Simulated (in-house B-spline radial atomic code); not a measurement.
# W: ionisation energy by several methods

Aim: the ionisation energy of W by several methods, each as the difference of two self-consistent energies (W and the next ion, [Xe] 4f14 5d4 6s1).

The numbers are computed with in-house B-spline radial atomic code version 1 (scalar-relativistic (X2C), several functionals, spin-polarised; spherical all-electron atom at the radial basis limit), except any that are marked as measured or tabulated.

## 1. The atom as given

| Quantity | Value |
| --- | --- |
| element | tungsten (Z = 74) |
| charge | 0 |
| electrons | 74 |
| configuration | [Xe] 4f14 5d4 6s2 |
| nucleus | Fermi, rms radius 5.366 fm |

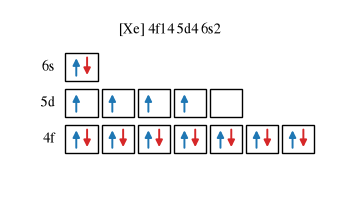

Occupation of the outer shells (arrows by Hund's rule).

Where spins are not typed, each open shell is filled with up spins first.

## 2. TPSS

Settings of the run:

```ini
Z = 74
electrons = 74.0
configuration = [Xe] 4f14 5d4 6s2
hamiltonian = x2c
method = tpss,tpss
spin_polarised = True
nucleus = fermi
rms_radius = 5.3658
mass_number = 184
atomic_mass = 183.95093318
speed_of_light = 137.035999084
```

## 3. LDA (VWN5)

Changes to the settings of step 2:

```diff
@@ -4,3 +4,3 @@
 hamiltonian = x2c
-method = tpss,tpss
+method = lda,vwn
 spin_polarised = True
```

## 4. exchange-only LDA

Changes to the settings of step 3:

```diff
@@ -4,3 +4,3 @@
 hamiltonian = x2c
-method = lda,vwn
+method = lda,
 spin_polarised = True
```

## 5. AM05

Changes to the settings of step 4:

```diff
@@ -4,3 +4,3 @@
 hamiltonian = x2c
-method = lda,
+method = am05
 spin_polarised = True
```

## 6. M06-L

Changes to the settings of step 5:

```diff
@@ -4,3 +4,3 @@
 hamiltonian = x2c
-method = am05
+method = m06l
 spin_polarised = True
```

## 7. PW91

Changes to the settings of step 6:

```diff
@@ -4,3 +4,3 @@
 hamiltonian = x2c
-method = m06l
+method = pw91,pw91
 spin_polarised = True
```

Before running: The tabulated ionisation energy is 7.86403 ± 0.0001 eV (measured; NIST Atomic Spectra Database). What does each method give, and which comes nearest?

As calculated:

| method | rung | total energy (hartree) | ΔSCF (eV) | −ε highest (eV) | ΔSCF less tabulated (eV) |
| --- | --- | --- | --- | --- | --- |
| LDA (VWN5) | LDA | -16133.3353 | 7.945 | 5.060 (6s down) | +0.081 |
| exchange-only LDA | LDA | -16125.6966 | 6.271 | 3.762 (6s down) | -1.593 |
| AM05 | GGA | -16133.8670 | 7.466 | 4.719 (6s down) | -0.398 |
| PW91 | GGA | -16145.2887 | 7.569 | 4.797 (6s down) | -0.295 |
| TPSS | meta-GGA | -16143.1311 | 7.362 | 4.639 (6s down) | -0.502 |
| M06-L | meta-GGA | -16143.2267 | 8.026 | 4.811 (6s down) | +0.162 |

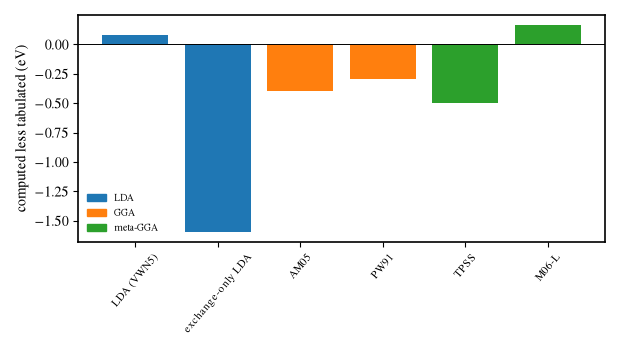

Error of each method against the tabulated value; one colour a rung.

The tabulated ionisation energy is 7.86403 ± 0.0001 eV (measured; NIST Atomic Spectra Database). LDA (VWN5) comes nearest (+0.081 eV) and exchange-only LDA is farthest (-1.593 eV, 20 %). Mean absolute error by rung (exchange-only levels left out): LDA 0.08 eV, GGA 0.35 eV, meta-GGA 0.33 eV. Relativistic terms that these runs lack can be as large as the gaps between close methods, so the nearest may be so by luck. Spin-orbit coupling is left out. Open shells are averaged (over orientations, and over spins where the run is restricted), while tables refer to the lowest levels. For the semilocal functionals minus the highest level recovers only 60 to 64 % of their own ΔSCF value, a mark of self-interaction.

**Sources of the measured values.**

From NIST Atomic Spectra Database: ionisation energy of W 7.86403 eV.

Timing: 6 timed runs behind this took 0.51 to 4.5 s of wall time each (median 0.57 s), on one thread (processor not recorded).
